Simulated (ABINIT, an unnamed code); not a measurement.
# CaS (Oldhamite): Bethe-Salpeter spectra with ABINIT, part 2 of 3

Aim: follow the lowest exciton of CaS (Oldhamite) as the mesh is refined.

ABINIT 10.8.3.22 (patched build) and the unnamed code; LDA and many-body steps on it, plane waves. Known limits of the many-body steps: not at the basis limit; coarse k mesh; bindings not settled in the k mesh.

So far. Step 5 (Excitons): The lowest state lies at 4.428 eV, 0.533 eV under the direct gap. Step 6 (Triplet (no exchange term)): The lowest triplet lies at 4.398 eV; without spin-orbit coupling triplets are dark, so no spectrum is read.

The database entry behind the starting cell differs from later determinations by our own check (0.1 to 0.3 % short, probably kX units), so it need not match the best structure at ambient conditions.

### 7. Beyond Tamm-Dancoff

Level of this step: Bethe-Salpeter equation on LDA with a scissors shift, plane waves, norm-conserving pseudopotentials (ABINIT).

Contents of run.abi:

```
acell 3*1.0 Angstrom
rprim 
  -0.000000000000 2.843000000000 2.843000000000
  2.843000000000 -0.000000000000 2.843000000000
  2.843000000000 2.843000000000 -0.000000000000
ntypat 2
znucl 20 16
natom 2
typat 1 2
xred 
  0.000000000000 0.000000000000 0.000000000000
  0.500000000000 0.500000000000 0.500000000000
pp_dirpath "pseudos"
pseudos "Ca.upf, S.upf"
ecut 30
ngkpt 4 4 4
nshiftk 1
shiftk 0 0 0
kptopt 1
chksymbreak 0
istwfk *1
occopt 1
irdwfk 1
optdriver 99
bs_calctype 1
mbpt_sciss 1.996 eV
bs_loband 6
nband 14
bs_exchange_term 1
bs_coulomb_term 11
bs_coupling 1
bs_algorithm 1
bs_freq_mesh 0 9 0.05 eV
zcut 0.15 eV
ecuteps 3.6
ecutwfn 15
inclvkb 2
irdscr 1
indata_prefix "in"
outdata_prefix "out"
tmpdata_prefix "tmp"
```

Launch:

```sh
abinit run.abi > log
```

Numbers of over 12 decimals in the logs are rounded to 6 here.

What it wrote:

```text
.Version 10.8.3.22 of ABINIT. v10.8.2 released Aug 2026.

 Symmetries : space group Fm -3 m (#225); Bravais cF (face-center cubic)
[... echo of the input left out ...]
== DATASET  1 ==================================================================
-   mpi_nproc: 1, omp_nthreads: -1 (-1 if OMP is not activated)

--- !DatasetInfo
iteration_state: {dtset: 1, }
dimensions: {natom: 2, nkpt: 8, mband: 14, nsppol: 1, nspinor: 1, nspden: 1, mpw: 878, }
cutoff_energies: {ecut:  15.0, pawecutdg:  -1.0, }
electrons: {nelect:   1.60000000E+01, charge:   0.00000000E+00, occopt:   1.00000000E+00, tsmear:   1.00000000E-02, }

 Exciton: Calculation of dielectric properties by solving the Bethe-Salpeter equation
 in frequency domain and reciprocal space on a transitions basis set.
 Based on a program developed by L. Reining, V. Olevano, F. Sottile,
 S. Albrecht, and G. Onida. Incorporated in ABINIT by M. Giantomassi.

.Using double precision arithmetic ; gwpc =  8

[... cell and pseudopotentials left out ...]
--------------------------------------------------------------------------------

 ==== K-mesh for the wavefunctions ====
 Number of points in the irreducible wedge :     8
[... list of points left out ...]
 Together with 48 symmetry operations and time-reversal symmetry
 yields    64 points in the full Brillouin Zone.

 ==== Q-mesh for the screening function ====
 Number of points in the irreducible wedge :     8
[... list of points left out ...]
 Together with 48 symmetry operations and time-reversal symmetry
 yields    64 points in the full Brillouin Zone.

 vcoul_init : cutoff-mode = AUXILIARY_FUNCTION
 q-points for optical limit:   1
     1)      0.000010    0.000020    0.000030
 setmesh: FFT mesh size selected  =    20x   20x   20
[...]
q = (  0.000000  0.000000  0.987337) [r.l.u.]
 q = (  0.000000  0.855059  0.855059) [r.l.u.]
 q = (  0.855059  0.000000  0.855059) [r.l.u.]
 q = (  0.855059  0.855059  0.000000) [r.l.u.]
 Number of electrons calculated from density =   15.9965; Expected =   16.0000
 average of density, n =  0.051579
 r_s =    1.6665
 omega_plasma =   21.9074 [eV]

. Writing resonant excitonic Hamiltonian on file out_BSR; file size=   0.01 [Gb].
. Writing coupling excitonic Hamiltonian on file out_BSC; file size=   0.01 [Gb].
. Direct diagonalization of the full excitonic Hamiltonian, Matrix size= 2304
. Using LAPACK sequential version to solve FHv = ev with H positive definite.
 First excitonic eigenvalue:    4.43 [eV].
 Last  excitonic eigenvalue:   12.86 [eV].

 GW  direct gap       4.96  0.00 [eV]
 EXC direct gap       4.43  0.00 [eV]
 EXC binding energy   0.53  0.00 [eV]

 Excitonic eigenvalues up to the GW energy gap [eV]
*** (  4.43  0.00)
*** (  4.43  0.00)
*** (  4.43  0.00)
[...]
*** (  4.96  0.00)
*** (  4.96  0.00)

 Macroscopic dielectric function:
 omega [eV] <KS_RPA_nlf>  <GW_RPA_nlf>  <BSE>
   0.0000   5.6752   0.0000   4.3495   0.0000   4.5889   0.0000
   0.0500   5.6757   0.0033   4.3497   0.0010   4.5892   0.0015
   0.1000   5.6773   0.0065   4.3502   0.0021   4.5899   0.0029
[...]
0.4000   5.7101   0.0266   4.3605   0.0083   4.6045   0.0117
   0.4500   5.7195   0.0301   4.3634   0.0093   4.6086   0.0132

 Writing KS-RPA macroscopic dielectric function without local fields to file: out_RPA_NLF_MDF
 Writing GW-RPA macroscopic dielectric function without local fields to file: out_GW_NLF_MDF
 Writing EXC Macroscopic dielectric function to file: out_EXC_MDF

== END DATASET(S) ==============================================================
================================================================================

 -outvars: echo values of variables after computation  --------
           etotal      0.0000000000E+00
            nband          14
             nkpt           8
          spgroup         225
 [... the other variables as echoed above ...]

 Calculation completed.
```

This step gave:

- direct gap of the transition levels: 4.961 eV
- transitions in the window: 1152
- lowest state: 4.43 eV
- binding of the lowest state below the direct gap: 0.5310 eV
- Coulomb term of one mesh cell: 0.5273 eV

The binding is 1.0 times the screened Coulomb term of one mesh cell (0.53 eV), so it is not shown settled.

The lowest state lies at 4.430 eV, 0.531 eV under the direct gap.

The ε₂ has structure finer than the step of the table below, so its rows give means over 0.5 eV, whole bins alone (the curve runs from 0 to 9 eV). Peaks (eV: height): BSE 4.45: 7.30, 4.90: 8.65, 5.40: 7.15, 6.10: 16.4, 6.95: 11.1, 8.10: 6.54; no electron-hole interaction 4.95: 5.31, 5.45: 7.19, 6.65: 15.0, 7.50: 11.8, 8.80: 8.48; Kohn-Sham, no shift 2.95: 5.27, 3.45: 7.18, 4.65: 15.0, 5.55: 11.8, 6.80: 8.47, 7.65: 9.43.

Mean over the three Cartesian directions of q; broadening 0.15 eV; transition window only. Limits: finite bands, cutoff and mesh; coarse k mesh; exciton not shown settled in the k mesh. ε₂ against photon energy; means over each step:

```csv
photon energy (eV),BSE,no electron-hole interaction,"Kohn-Sham, no shift"
0.5,0.0148,0.0104,0.0340
1.0,0.0312,0.0217,0.0759
1.5,0.0513,0.0347,0.140
2.0,0.0785,0.0511,0.277
2.5,0.120,0.0735,0.873
3.0,0.195,0.107,3.89
3.5,0.371,0.166,5.08
4.0,1.24,0.300,4.09
4.5,5.37,0.903,8.89
5.0,6.29,3.92,6.13
5.5,5.24,5.09,8.17
6.0,10.5,4.09,4.58
6.5,5.12,8.98,6.58
7.0,7.34,6.07,6.07
7.5,3.87,8.18,7.40
8.0,5.92,4.61,7.09
8.5,3.56,6.59,3.47
```

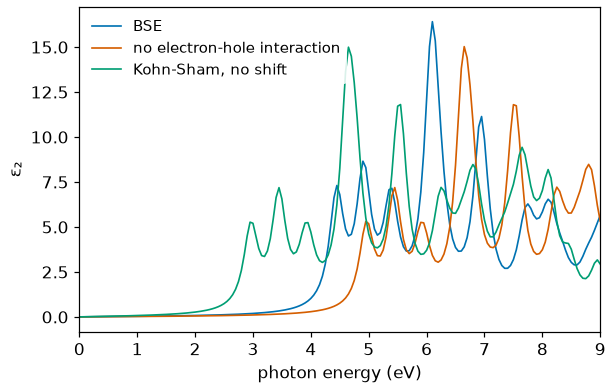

ε₂ against photon energy.

### 8. RPA with local fields (no direct term)

Edit run.abi of step 7 so:

```diff
@@ -29,6 +29,6 @@
 bs_exchange_term 1
-bs_coulomb_term 11
-bs_coupling 1
-bs_algorithm 1
-bs_freq_mesh 0 9 0.05 eV
+bs_coulomb_term 0
+bs_coupling 0
+bs_algorithm 2
+bs_freq_mesh 0 11 0.1 eV
 zcut 0.15 eV
@@ -38,2 +38,4 @@
 irdscr 1
+bs_haydock_niter 300
+bs_haydock_tol -0.02 0
 indata_prefix "in"
```

Launch:

```sh
abinit run.abi > log
```

What it wrote:

```text
.Version 10.8.3.22 of ABINIT. v10.8.2 released Aug 2026.

 Symmetries : space group Fm -3 m (#225); Bravais cF (face-center cubic)
[... echo of the input left out ...]
== DATASET  1 ==================================================================
-   mpi_nproc: 1, omp_nthreads: -1 (-1 if OMP is not activated)

--- !DatasetInfo
iteration_state: {dtset: 1, }
dimensions: {natom: 2, nkpt: 8, mband: 14, nsppol: 1, nspinor: 1, nspden: 1, mpw: 878, }
cutoff_energies: {ecut:  15.0, pawecutdg:  -1.0, }
[...]
0.1000   5.6773   0.0065   4.3502   0.0021   4.1521   0.0018
   0.2000   5.6838   0.0131   4.3522   0.0041   4.1539   0.0035
[...]
0.8000   5.8194   0.0569   4.3939   0.0170   4.1897   0.0146
   0.9000   5.8599   0.0656   4.4059   0.0192   4.2001   0.0165

== END DATASET(S) ==============================================================
================================================================================

 -outvars: echo values of variables after computation  --------
           etotal      0.0000000000E+00
            nband          14
             nkpt           8
          spgroup         225
 [... the other variables as echoed above ...]

 Calculation completed.
```

Numbers from this step:

- direct gap of the transition levels: 4.961 eV
- transitions in the window: 1152

The ε₂ has structure finer than the step of the table below, so its rows give means over 1 eV, whole bins alone (the curve runs from 0 to 10.9 eV). Peaks (eV: height): BSE 5.5: 5.88, 6.7: 12.8, 7.6: 9.54, 8.9: 6.96, 10.2: 10.9; no electron-hole interaction 5.0: 5.18, 5.4: 6.73, 5.9: 5.25, 6.7: 14.4, 7.5: 11.8, 8.8: 8.48, 9.6: 9.05; Kohn-Sham, no shift 3.0: 5.20, 3.4: 6.64, 4.7: 14.5, 5.5: 11.7, 6.8: 8.47, 7.7: 9.02.

Mean over the three Cartesian directions of q; broadening 0.15 eV; transition window only. Limits: finite bands, cutoff and mesh; coarse k mesh. Table of ε₂ by photon energy; means over each step:

```csv
photon energy (eV),BSE,no electron-hole interaction,"Kohn-Sham, no shift"
1,0.0188,0.0219,0.0786
2,0.0442,0.0519,0.317
3,0.0924,0.110,3.66
4,0.272,0.340,4.40
5,2.87,3.70,8.15
6,3.63,4.42,6.09
7,6.81,8.17,6.28
8,5.24,6.07,6.76
9,5.01,6.29,2.02
10,7.54,6.75,0.916
```

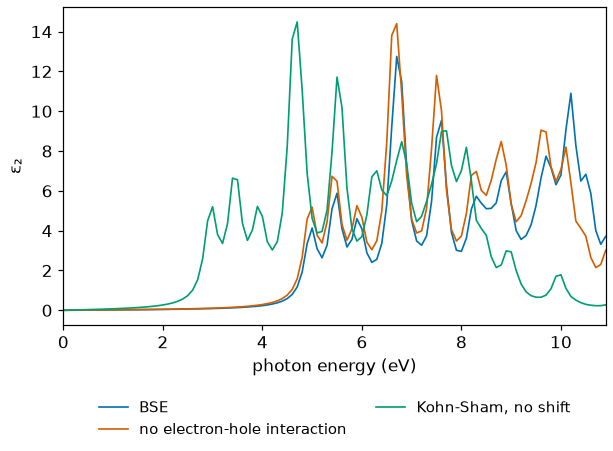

ε₂, plotted against photon energy.

### 9. Dielectric constant by perturbation theory

This step: unnamed code; DFT, LDA, linear response to an electric field, plane waves, PAW.

ε∞ sets how strongly the crystal screens. Perturbation theory gives it with local fields and without a sum over empty bands.

Contents of input.yaml:

```yaml
crystal:
  lattice:
    - [0.0, 2.843, 2.843]
    - [2.843, 0.0, 2.843]
    - [2.843, 2.843, 0.0]
  atoms:
    - { symbol: Ca, position: [0.0, 0.0, 0.0] }
    - { symbol: S, position: [0.5, 0.5, 0.5] }
kpoints:
  mp_grid: { grid: [6, 6, 6] }
hamiltonian:
  xc: lda
scf:
  occupations: { method: fixed }
dielectric: {}
```

Launch:

```sh
dft run input.yaml --threads 1 --pin off --max-ram 1382MiB --backend cpu --events-out ev --progress --plain --runs-dir out
```

What it wrote:

```text
Engine: dft, aarch64-unknown-linux-gnu
Pseudopotentials: kind: paw
Pseudopotential: Ca, paw, valence charge 10, recommended cutoff 420 eV (normal), Ca.paw
Pseudopotential: S, paw, valence charge 6, recommended cutoff 420 eV (normal), S.paw
Functional definition: SPW92
  exchange = slater_x
  correlation = pw_c
Crystal: 2 atoms, lattice volume = 45.958 Å³
[...]
site 0:
         2.36335    0.00000    0.00000
         0.00000    2.36335    0.00000
        -0.00000    0.00000    2.36335
    site 1:
        -2.36335   -0.00000   -0.00000
        -0.00000   -2.36335   -0.00000
         0.00000   -0.00000   -2.36335
  Z* charge neutrality: 4.677e-4 e pre-enforcement
  solved inside a basis spanned on kpoints, on 6×6×6 k-points, its susceptibility summed on 10×10×10: ε∞ is read to err by 1.3e-2, Z* by 1.1e-2 e (field_mesh: kpoints solves on kpoints); Z* is corrected for what the basis lacks
[key lines of the parts left out:]
SCF converged after 7 iterations
Free energy (F): -2646.663026 eV
Fermi energy:    5.789757 eV
```

Run time: 13 s. Hardware: 1 thread; peak memory 0.39 GiB.

The field response gives a mean ε∞ of 5.21, which the model screening below takes as its input.

### 10. Model screening

This step: ABINIT 10.8.3.22 (patched build); Bethe-Salpeter equation on LDA with a scissors shift, plane waves, norm-conserving pseudopotentials.

Edit run.abi of step 8 so:

```diff
@@ -29,3 +29,3 @@
 bs_exchange_term 1
-bs_coulomb_term 0
+bs_coulomb_term 21
 bs_coupling 0
@@ -37,3 +37,4 @@
 inclvkb 2
-irdscr 1
+mdf_epsinf 5.21
+irdden 1
 bs_haydock_niter 300
```

Launch:

```sh
abinit run.abi > log
```

What it wrote:

```text
.Version 10.8.3.22 of ABINIT. v10.8.2 released Aug 2026.

 Symmetries : space group Fm -3 m (#225); Bravais cF (face-center cubic)
[... echo of the input left out ...]
== DATASET  1 ==================================================================
-   mpi_nproc: 1, omp_nthreads: -1 (-1 if OMP is not activated)

--- !DatasetInfo
iteration_state: {dtset: 1, }
dimensions: {natom: 2, nkpt: 8, mband: 14, nsppol: 1, nspinor: 1, nspden: 1, mpw: 878, }
cutoff_energies: {ecut:  15.0, pawecutdg:  -1.0, }
[...]
0.1000   5.6773   0.0065   4.3502   0.0021   4.7038   0.0029
   0.2000   5.6838   0.0131   4.3522   0.0041   4.7067   0.0058
[...]
0.8000   5.8194   0.0569   4.3939   0.0170   4.7654   0.0240
   0.9000   5.8599   0.0656   4.4059   0.0192   4.7825   0.0273

== END DATASET(S) ==============================================================
================================================================================

 -outvars: echo values of variables after computation  --------
           etotal      0.0000000000E+00
            nband          14
             nkpt           8
          spgroup         225
 [... the other variables as echoed above ...]

 Calculation completed.
```

This step gave:

| Quantity | Value |
| --- | --- |
| direct gap of the transition levels | 4.961 eV |
| transitions in the window | 1152 |
| Coulomb term of one mesh cell | 0.5473 eV |

### 11. Empty states on the mesh, 6×6×6 mesh, 22 bands

This step: DFT, LDA, plane waves, norm-conserving pseudopotentials.

Contents of run.abi:

```
acell 3*1.0 Angstrom
rprim 
  -0.000000000000 2.843000000000 2.843000000000
  2.843000000000 -0.000000000000 2.843000000000
  2.843000000000 2.843000000000 -0.000000000000
ntypat 2
znucl 20 16
natom 2
typat 1 2
xred 
  0.000000000000 0.000000000000 0.000000000000
  0.500000000000 0.500000000000 0.500000000000
pp_dirpath "pseudos"
pseudos "Ca.upf, S.upf"
ecut 30
ngkpt 6 6 6
nshiftk 1
shiftk 0.11 0.21 0.31
kptopt 3
chksymbreak 0
iscf -2
irdden 1
istwfk *1
nband 22
nbdbuf 4
tolwfr 1e-09
nstep 60
prtvol 0
indata_prefix "in"
outdata_prefix "out"
tmpdata_prefix "tmp"
```

Launch:

```sh
abinit run.abi > log
```

What it wrote:

```text
.Version 10.8.3.22 of ABINIT. v10.8.2 released Aug 2026.

 Symmetries : space group Fm -3 m (#225); Bravais cF (face-center cubic)
[... echo of the input left out ...]
== DATASET  1 ==================================================================
-   mpi_nproc: 1, omp_nthreads: -1 (-1 if OMP is not activated)

--- !DatasetInfo
iteration_state: {dtset: 1, }
dimensions: {natom: 2, nkpt: 216, mband: 22, nsppol: 1, nspinor: 1, nspden: 1, mpw: 2451, }
cutoff_energies: {ecut:  30.0, pawecutdg:  -1.0, }
[...]
-1.27980   -0.58965   -0.58956   -0.58955   -0.26828    0.14293    0.14593    0.14625
   0.29211    0.29334    0.29427    0.29568    0.31717    0.31951    0.53991    0.62200
   0.62319    0.62652    0.70789    0.72631    0.75331    0.75782
 prteigrs : prtvol=0 or 1, do not print more k-points.

== END DATASET(S) ==============================================================
================================================================================

 -outvars: echo values of variables after computation  --------
            nband          22
             nkpt         216
          spgroup         225
 [... the other variables as echoed above ...]

 Calculation completed.
```

Numbers from this step:

```
gap                                                           : 2.199 eV
k of the valence top                                          : 0.0183, 0.035, 0.0517
k of the conduction bottom                                    : 0.0183, -0.465, -0.4483
least direct gap                                              : 3.005 eV
k points computed                                             : 216
lowest point of the top converged band, above the valence top : 11.70 eV
```

On this mesh the gap is 2.199 eV.

### 12. Denser, shifted k mesh (6×6×6)

This step: Bethe-Salpeter equation on LDA with a scissors shift, plane waves, norm-conserving pseudopotentials.

Edit run.abi of step 11 so:

```diff
@@ -20,10 +20,23 @@
 chksymbreak 0
-iscf -2
+istwfk *1
+occopt 1
+irdwfk 1
+optdriver 99
+bs_calctype 1
+mbpt_sciss 1.996 eV
+bs_loband 6
+nband 14
+bs_exchange_term 1
+bs_coulomb_term 21
+bs_coupling 0
+bs_algorithm 2
+bs_freq_mesh 0 11 0.1 eV
+zcut 0.15 eV
+ecuteps 3
+ecutwfn 15
+inclvkb 2
+mdf_epsinf 5.21
 irdden 1
-istwfk *1
-nband 22
-nbdbuf 4
-tolwfr 1e-09
-nstep 60
-prtvol 0
+bs_haydock_niter 300
+bs_haydock_tol -0.02 0
 indata_prefix "in"
```

Launch:

```sh
abinit run.abi > log
```

What it wrote:

```text
.Version 10.8.3.22 of ABINIT. v10.8.2 released Aug 2026.

 Symmetries : space group Fm -3 m (#225); Bravais cF (face-center cubic)
[... echo of the input left out ...]
== DATASET  1 ==================================================================
-   mpi_nproc: 1, omp_nthreads: -1 (-1 if OMP is not activated)

--- !DatasetInfo
iteration_state: {dtset: 1, }
dimensions: {natom: 2, nkpt: 216, mband: 14, nsppol: 1, nspinor: 1, nspden: 1, mpw: 882, }
cutoff_energies: {ecut:  15.0, pawecutdg:  -1.0, }
[...]
0.1000   5.1903   0.0049   4.0582   0.0017   4.4457   0.0025
   0.2000   5.1952   0.0099   4.0599   0.0034   4.4481   0.0050
[...]
0.8000   5.2973   0.0425   4.0943   0.0140   4.4985   0.0205
   0.9000   5.3275   0.0487   4.1042   0.0159   4.5131   0.0233

== END DATASET(S) ==============================================================
================================================================================

 -outvars: echo values of variables after computation  --------
           etotal      0.0000000000E+00
            nband          14
             nkpt         216
          spgroup         225
 [... the other variables as echoed above ...]

 Calculation completed.
```

This step gave:

* direct gap of the transition levels: 5.001 eV
* transitions in the window: 3888
* Coulomb term of one mesh cell: 0.3649 eV

### 13. Empty states on the mesh, 8×8×8 mesh, 22 bands

This step: DFT, LDA, plane waves, norm-conserving pseudopotentials.

Contents of run.abi:

```
acell 3*1.0 Angstrom
rprim 
  -0.000000000000 2.843000000000 2.843000000000
  2.843000000000 -0.000000000000 2.843000000000
  2.843000000000 2.843000000000 -0.000000000000
ntypat 2
znucl 20 16
natom 2
typat 1 2
xred 
  0.000000000000 0.000000000000 0.000000000000
  0.500000000000 0.500000000000 0.500000000000
pp_dirpath "pseudos"
pseudos "Ca.upf, S.upf"
ecut 30
ngkpt 8 8 8
nshiftk 1
shiftk 0.11 0.21 0.31
kptopt 3
chksymbreak 0
iscf -2
irdden 1
istwfk *1
nband 22
nbdbuf 4
tolwfr 1e-09
nstep 60
prtvol 0
indata_prefix "in"
outdata_prefix "out"
tmpdata_prefix "tmp"
```

Launch:

```sh
abinit run.abi > log
```

What it wrote:

```text
.Version 10.8.3.22 of ABINIT. v10.8.2 released Aug 2026.

 Symmetries : space group Fm -3 m (#225); Bravais cF (face-center cubic)
[... echo of the input left out ...]
== DATASET  1 ==================================================================
-   mpi_nproc: 1, omp_nthreads: -1 (-1 if OMP is not activated)

--- !DatasetInfo
iteration_state: {dtset: 1, }
dimensions: {natom: 2, nkpt: 512, mband: 22, nsppol: 1, nspinor: 1, nspden: 1, mpw: 2452, }
cutoff_energies: {ecut:  30.0, pawecutdg:  -1.0, }
[...]
-1.27980   -0.58960   -0.58955   -0.58954   -0.26851    0.14472    0.14645    0.14664
   0.29235    0.29242    0.29364    0.29427    0.31678    0.31808    0.53921    0.62367
   0.62432    0.62622    0.71562    0.72852    0.75143    0.75454
 prteigrs : prtvol=0 or 1, do not print more k-points.

== END DATASET(S) ==============================================================
================================================================================

 -outvars: echo values of variables after computation  --------
            nband          22
             nkpt         512
          spgroup         225
 [... the other variables as echoed above ...]

 Calculation completed.
```

Numbers from this step:

```yaml
gap: 2.173 eV
k_of_the_valence_top: 0.0138, 0.0263, 0.0388
k_of_the_conduction_bottom: 0.0138, -0.4737, -0.4612
least_direct_gap: 2.987 eV
k_points_computed: 512
lowest_point_of_the_top_converged_band_above_the_valence_top: 11.57 eV
```

On this mesh the gap is 2.173 eV.

[end of part 2 of 3]

[Paths, hosts, dates, memory and timing lines, banners, echoed tables and standing remarks are left out of the program output.]

[Logs are printed without paths, hosts, clocks, repeated set-up lines and the standing remarks that a program may print on its own settings, such as how far it seeks lower states.]

[Runs of the session that timed out or met a known fault of the program may be left out.]

[Hosts, paths, dates, database ids (printed as entryN), source tags and the programs' standing remarks are cut or masked in the printed files.]

[G0W0 gaps are taken among the corrected bands and points alone; a level outside them can change the order at an edge.]

[Where the unnamed code stands beside ABINIT at settings called matched, ABINIT's density can come from a denser mesh and the files from another edition; pairs whose starting gaps differed by over 0.03 eV were left out, so agreement reads better than it is.]
